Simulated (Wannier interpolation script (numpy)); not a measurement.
# Au: orbital against spin Hall effect

Gold (Au), cubic, space group Fm3̄m (No. 225); a = 4.070 Å. Bands with spin–orbit coupling from PBE in Quantum ESPRESSO were turned into Wannier functions on 6 × 6 × 6 k-points and interpolated to 132 × 132 × 132 for the sum, with Fermi occupations at 300 K. Both curves are the component with angular momentum along z, current along x and field along y. The orbital current counts angular momentum about the atoms, in d and f shells and in the p shells of p-block atoms. Counting the metals' outer p shells too can change it greatly.

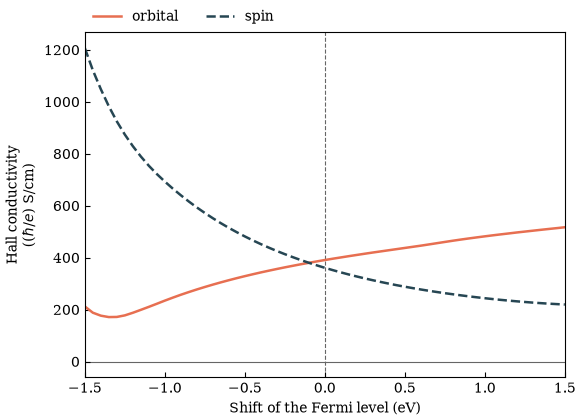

At the Fermi level the orbital Hall conductivity is 391 (ħ/e) S/cm and the spin Hall conductivity 361 (ħ/e) S/cm. The two are alike in size. The shift moves the filling alone; the bands stay those of the pure crystal. Impurity scattering (skew scattering, side jump) isn't included.

Values given without a source come from calculations.

Measured cost of this study's runs, whether or not they are used above (PBE, spin-orbit, Au, 1 atom, cutoff 884.4 eV), on shared hosts:

| program | run | k-mesh | hardware | wall time |
| --- | --- | --- | --- | --- |
| Quantum ESPRESSO's pw.x | SCF | 9×9×9 | 4 MPI ranks of Arm Neoverse N1 | 16 s |
| Quantum ESPRESSO's pw.x | states at fixed density | 6×6×6 | 4 MPI ranks of Arm Neoverse N1 | 1.7 min |
| Wannier interpolation script | sums over meshes up to 132×132×132 | 6×6×6 | 4 threads of Arm Neoverse N1 | 52 s |

Each time is that of one step. Some steps read the files of earlier runs, which need not all be listed here.
